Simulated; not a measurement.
Geometry relaxation, with input and output: BP

System: BP (F-43m, 2 atoms in the cell).
Method: DFT PBEsol, scalar-relativistic, plane waves, PAW, no spin polarisation.

The structure derives from an entry of the Crystallography Open Database. It belongs to a series of runs on one base structure; here: relaxed again at 50 GPa on a finer mesh. Figures and captions count atoms from 1; the log counts them from 0 in places.

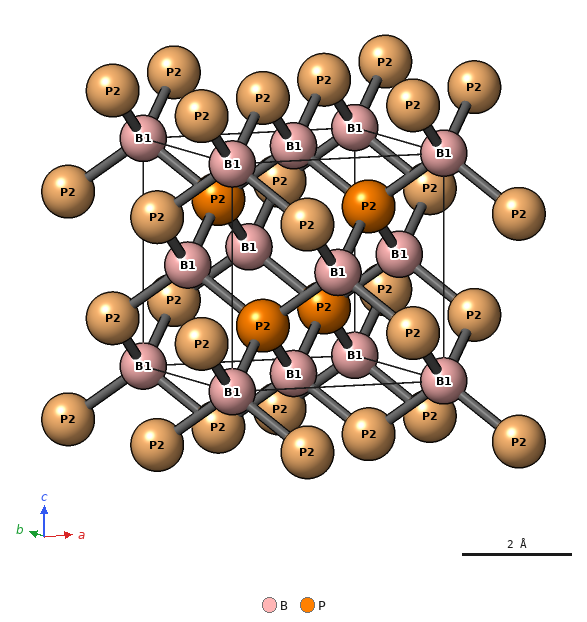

Figure 1. The starting structure (ball-and-stick view of the cell 4 times as large as that of the calculation, set on its symmetry axes, seen slightly off an axis; neighbours outside the cell are drawn fainter; atoms are numbered from 1 in the order of the input). Near neighbours in the crystal (not all of them lie inside the picture): B has 4 P at 1.83 Å; P has 4 B at 1.83 Å.

Input file:
```yaml
crystal:
  lattice:
    - [0.0, 2.1124788745, 2.1124788745]
    - [2.1124788745, 0.0, 2.1124788745]
    - [2.1124788745, 2.1124788745, 0.0]
  atoms:
    - { symbol: B, position: [0.0, 0.0, 0.0] }
    - { symbol: P, position: [0.75, 0.75, 0.75] }
basis:
  ecutwfc: 420
kpoints:
  mp_grid: { grid: [12, 12, 12] }
hamiltonian:
  xc: pbesol
scf:
  occupations: { method: fixed }
output:
  forces: true
  stress: true
  eigenvalues: true
relax:
  adjacent_minimum: "off"
  f_tol: 0.001
  max_steps: 60
  cell: { stress_tol: 0.02, p_target: 50.0 }
```

Run on 1 thread of Intel Xeon @ 2.50GHz (Skylake/Cascade Lake), 189 GiB of memory available, shared host.

Run as:
```bash
dft run input.yaml --threads 1 --pin off --max-ram 3072MiB --backend cpu --events-out ev --progress --plain --runs-dir out
```

What the program printed:
```
Engine: dft, x86_64-unknown-linux-gnu
Pseudopotentials: kind: paw
Pseudopotential: B, paw, valence charge 3, recommended cutoff 420 eV (normal), B.paw
Pseudopotential: P, paw, valence charge 5, recommended cutoff 420 eV (normal), P.paw
Functional definition: PBEsol
  exchange = pbesol_x
  correlation = pbesol_c
Crystal: 2 atoms, lattice volume = 18.854 Å³
Basis set: ecut = 420 eV, 339 PW (Γ), exchange–correlation on 40×40×40 points (8 copies of the dense FFT grid, shifted against one another)
Bands: 8, of which v1, the nominal top of the filled ones, is band 4 counted from 1 (3 counted from 0)
Symmetry: 24 space group operations
Space group: F-43m (ITA 216), of the structure as read, at distance tolerance 2.7e-5 Å
k-points: 72 of 1728 (time reversal used)
Non-local potential: B, projectors of the file, l = 0: 2, l = 1: 2, l = 2: 1
Non-local potential: P, projectors of the file, l = 0: 2, l = 1: 2, l = 2: 2
PAW form: soft (Blöchl's): semilocal exchange-correlation on the pseudo side does not see the compensation charge
PAW frozen core: B, regenerated for the run's functional, and the local potential with it (the file was generated under x = pbe(κ = 0.804, μ = 0.2195149727645171), c = pbe(β = 0.06672455060314922))
PAW frozen core: P, regenerated for the run's functional, and the local potential with it (the file was generated under x = pbe(κ = 0.804, μ = 0.2195149727645171), c = pbe(β = 0.06672455060314922))
PAW one-centre angular grid: B, 110 points (default); XC on 64 Gauss nodes
PAW one-centre angular grid: P, 110 points (default); XC on 64 Gauss nodes
Initial density: superposition of atomic densities (neutral atoms: chi_scale 0, normalization atom), corrected by the library's trained network
Initial wavefunctions: pseudopotential atomic-orbital guess
Functional: x = pbesol(κ = 0.804, μ = 0.12345679012345678), c = pbesol(β = 0.046)
SCF iter   1: F=—  HF=-893.027577 eV  |F-HF|=—  |Δ(HF+E_count)|=         —  Δρ=6.07e-3  dr2=6.36e-3  ethr=1.77e-3  ⟨swp⟩=4.5  Hψ=4142  notcnv=0  defer=130
preconditioner: auto → none  [insulator: Δε(μ)=0.739 eV  Ē_g=14.396 eV  n_scr=0 (ndim 8)  ℏωp=24.2 eV  f_vac=0.000  ε∞_Penn≈3.8]
SCF iter   2: F=—  HF=-893.025872 eV  |F-HF|=—  |Δ(HF+E_count)|=   1.71e-3  Δρ=2.35e-3  dr2=8.61e-4  ethr=7.95e-5  ⟨swp⟩=2.2  Hψ=1343  notcnv=0  defer=138
SCF iter   3: F=—  HF=-893.025719 eV  |F-HF|=—  |Δ(HF+E_count)|=   1.53e-4  Δρ=6.86e-4  dr2=8.20e-5  ethr=1.08e-5  ⟨swp⟩=2.9  Hψ=1015  notcnv=0  defer=138
SCF iter   4: F=—  HF=-893.025696 eV  |F-HF|=—  |Δ(HF+E_count)|=   2.27e-5  Δρ=1.88e-4  dr2=3.31e-6  ethr=1.02e-6  ⟨swp⟩=2.1  Hψ=852  notcnv=0  defer=106
SCF iter   5: F=—  HF=-893.025697 eV  |F-HF|=—  |Δ(HF+E_count)|=   7.54e-7  Δρ=4.68e-5  dr2=4.73e-7  ethr=4.13e-8  ⟨swp⟩=2.2  Hψ=837  notcnv=0  defer=112
SCF iter   6: F=-893.025697 eV  HF=-893.025697 eV  |F-HF|=1.26e-8  |Δ(HF+E_count)|=   1.64e-7  Δρ=9.10e-6  dr2=1.71e-8  ethr=1.25e-9  ⟨swp⟩=7.9  Hψ=3414  notcnv=0
SCF 1 converged in 6 iterations: F = -893.025697 eV  dr2 = 1.71e-8
  greatest PAW one-centre occupation: 0.786 electrons in one spin orbital (limit 2), on the P atom at site 1 (counted from 0), in its partial waves of l = 0
relax step   1: F+E_penalty+E_count = -893.02569667 eV  Δ(F+E_penalty+E_count) = +0.000e0 eV  max|allowed force component| = 2.961e-16 eV/Å  Δτ_max = 0.0000 Å  P = +49.992 GPa  Ω = 18.854 Å³  (6 SCF iters, dr2 threshold 1.00e-7 eV, accepted)
Initial density: handed on by an earlier stage of this run
Initial wavefunctions: pseudopotential atomic-orbital guess (no wavefunctions were taken with the density)
iter 1 solved again at ethr=9.24e-7 eV; its pass at ethr=3.10e-3 eV (dr2=7.39e-5 eV) is discarded
SCF iter   1: F=—  HF=-893.025697 eV  |F-HF|=—  |Δ(HF+E_count)|=         —  Δρ=8.64e-6  dr2=1.48e-8  ethr=9.24e-7  ⟨swp⟩=2.2  Hψ=5652  notcnv=0  defer=136
eigensolver tolerance schedule: the retry pair's looser diagonalisation over-reported the residual by 4998.40 of it (diagonalisation noise at an unbounded share of the residual, at the tolerance the schedule requests for it); recorded, not acted on — ethr = c·dr2/N_el stays at c = 1.0e-1
preconditioner: auto → none  [insulator: Δε(μ)=0.782 eV  Ē_g=14.406 eV  n_scr=0 (ndim 8)  ℏωp=24.2 eV  f_vac=0.000  ε∞_Penn≈3.8]
SCF iter   2: F=—  HF=-893.025697 eV  |F-HF|=—  |Δ(HF+E_count)|=   3.18e-7  Δρ=1.39e-6  dr2=1.91e-10  ethr=1.85e-10  ⟨swp⟩=2.4  Hψ=934  notcnv=0  defer=130
SCF iter   3: F=—  HF=-893.025697 eV  |F-HF|=—  |Δ(HF+E_count)|=  4.12e-11  Δρ=5.91e-7  dr2=2.55e-11  ethr=1.00e-12  ⟨swp⟩=10.2  Hψ=3862  notcnv=0
SCF iter   4: F=-893.025697 eV  HF=-893.025697 eV  |F-HF|=1.14e-13  |Δ(HF+E_count)|=  1.11e-11  Δρ=6.72e-8  dr2=5.08e-13  ethr=1.00e-12  ⟨swp⟩=4.0  Hψ=2273  notcnv=0
SCF 2 converged in 4 iterations: F = -893.025697 eV  dr2 = 5.08e-13
relax step   2: F+E_penalty+E_count = -893.02569667 eV  Δ(F+E_penalty+E_count) = -6.570e-9 eV  max|allowed force component| = 2.729e-16 eV/Å  Δτ_max = 0.0000 Å  P = +49.994 GPa  Ω = 18.854 Å³  stress off target by 6.37e-3 GPa  SCF on the basis re-selected at this cell (its energy is not comparable with the rows above)  (4 SCF iters)
```

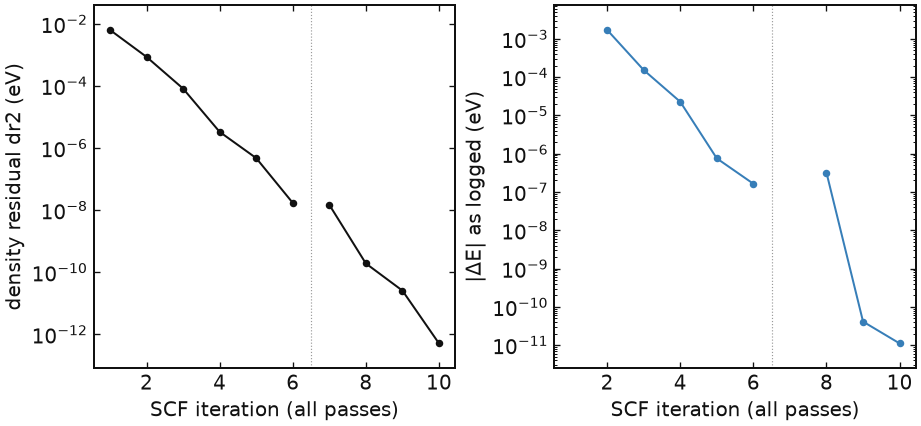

Figure 2. Convergence of the self-consistent field: density residual dr2 and size of the energy change against the SCF iteration. The dotted lines part the SCF passes of the relaxation: geometry steps, rejected trials and re-solves on a re-selected basis. The passes take 6 and 4 iterations.

```
basis re-selected at this cell: Δ(F+E_penalty+E_count) = -6.570e-9 eV, ΔP = +0.001 GPa vs the last step (what re-selecting the basis moved, of the pressure what is left beyond the Pulay correction that the steps carried, after the strain that the cell walked since its last selection, with what the two solves' SCF thresholds leave and, on support functions, any second-order correction that the steps lacked; it is no measure of the basis error at this ecutwfc). This SCF's stress stands 6.37e-3 GPa from its target on what of the cell is left free (relax.cell.stress_tol is 2.00e-2 GPa) and its largest allowed force component is 2.73e-16 eV/Å (relax.f_tol is 1.00e-3 eV/Å): within both
SCF converged after 4 iterations
Free energy (F): -893.025697 eV
Harris-Foulkes:  -893.025697 eV  (|F-HF|=1.14e-13)
Internal energy: -893.025697 eV  (E = F + TS)
E sigma→0 (E₀):  -893.025697 eV
Fermi energy:    12.370844 eV
--- Per-component energies (eV) ---
  E_band       = 39.988130
  E_kinetic    = 133.312581
  E_local      = -52.789060  (includes V_loc(G=0)·N_el)
  E_nonlocal   = 47.117661
  E_hartree    = 14.326418
  E_xc         = -98.099022
  E_vxc        = -105.347953  (∫ρ·V_xc dr)
  E_paw        = -630.310473  (= ΣΔE_a)
  E_vpaw       = -10.957934  (= ΣTr[D̂ρ^β])
  E_aug_tail   = -0.000001  (compensation charges beyond the density's cutoff)
  E_ewald      = -306.644607
  E_core_change = 0.060807  (= ΣΔE_core)
  E_smearing   = -0.000000  (= −TS)
  E_closure    = 0.000000  (closes the sum)
  Σ components = -893.025697   (vs F -893.025697, Δ=0.00e0)
--- Forces (eV/Å), atoms counted from 1 ---
  atom   1  B     -0.00000000     0.00000000     0.00000000
  atom   2  P      0.00000000     0.00000000    -0.00000000
  max |Σ_I F_I| component: 2.68e-16 eV/Å
--- Stress (GPa, compression-positive) ---
       49.993631      -0.000000      -0.000000
       -0.000000      49.993631       0.000000
       -0.000000       0.000000      49.993631
  P = ⅓ Tr σ = 49.9936 GPa (499.936 kbar)
--- Band table (eV; the first three rows and the last of 72) ---
  k-point 0: bands = ["-5.1376", "12.3708", "12.3708", "12.3708", "16.1771", "16.1771", "16.1771", "23.1074"]
  k-point 1: bands = ["-4.9893", "11.2872", "12.1205", "12.1205", "16.5270", "16.5270", "16.6600", "23.2642"]
  k-point 2: bands = ["-4.5466", "9.1478", "11.6009", "11.6009", "17.2014", "17.2127", "17.2127", "23.5533"]
  k-point 71: bands = ["1.4317", "3.4441", "5.3405", "5.5226", "17.5620", "19.5678", "20.9354", "21.0542"]
--- Relaxed structure (1 steps of the walk, 1 accepted, 1 SCFs on fresh bases) ---
  F+E_penalty+E_count = -893.02569667 eV   max|allowed force component| = 2.729e-16 eV/Å   (the final SCF, on the basis selected at the relaxed cell)
  cell:  # Å, volume = 18.8542 Å³
    - [0.0, 2.1124788745, 2.1124788745]
    - [2.1124788745, 0.0, 2.1124788745]
    - [2.1124788745, 2.1124788745, 0.0]
  atoms:
    - { symbol: B, position: [0.0, 0.0, 0.0] }
    - { symbol: P, position: [0.75, 0.75, 0.75] }
```

Trajectory as extended XYZ (Å, eV, eV/Å), 2 frames, from step=1 to step=2:
```
2
Lattice="0.0000 2.1125 2.1125 2.1125 0.0000 2.1125 2.1125 2.1125 0.0000" Properties=species:S:1:pos:R:3:forces:R:3 step=1 energy=-893.02570 pressure_GPa=49.99
B     0.0000    0.0000    0.0000    0.0000   0.0000   0.0000
P     3.1687    3.1687    3.1687    0.0000   0.0000   0.0000
2
Lattice="0.0000 2.1125 2.1125 2.1125 0.0000 2.1125 2.1125 2.1125 0.0000" Properties=species:S:1:pos:R:3:forces:R:3 step=2 energy=-893.02570 pressure_GPa=49.99
B     0.0000    0.0000    0.0000    0.0000   0.0000   0.0000
P     3.1687    3.1687    3.1687    0.0000   0.0000   0.0000
```

Results in brief:

```json
{"quantity": "outcome", "value": "converged"}
{"quantity": "space group (tolerance 0.01 Å)", "value": "F-43m (216)"}
{"quantity": "electrons treated", "value": "8"}
{"quantity": "free energy", "value": "−893.0257 eV"}
{"quantity": "Fermi energy", "value": "12.371 eV"}
{"quantity": "gap on the k-point mesh", "value": "0.78 eV"}
{"quantity": "pressure", "value": "49.99 GPa"}
{"quantity": "final volume", "value": "18.85 Å³"}
{"quantity": "largest force (length of the vector) at the end", "value": "under 0.001 eV/Å"}
{"quantity": "final cell", "value": "a = 2.987 Å, b = 2.987 Å, c = 2.987 Å, α = 60.00°, β = 60.00°, γ = 60.00°"}
{"quantity": "wall time", "value": "8.8 s"}
{"quantity": "peak memory", "value": "0.31 GiB"}
```

The cell was relaxed to the target pressure of the input; what is minimised is then the enthalpy E + pV.
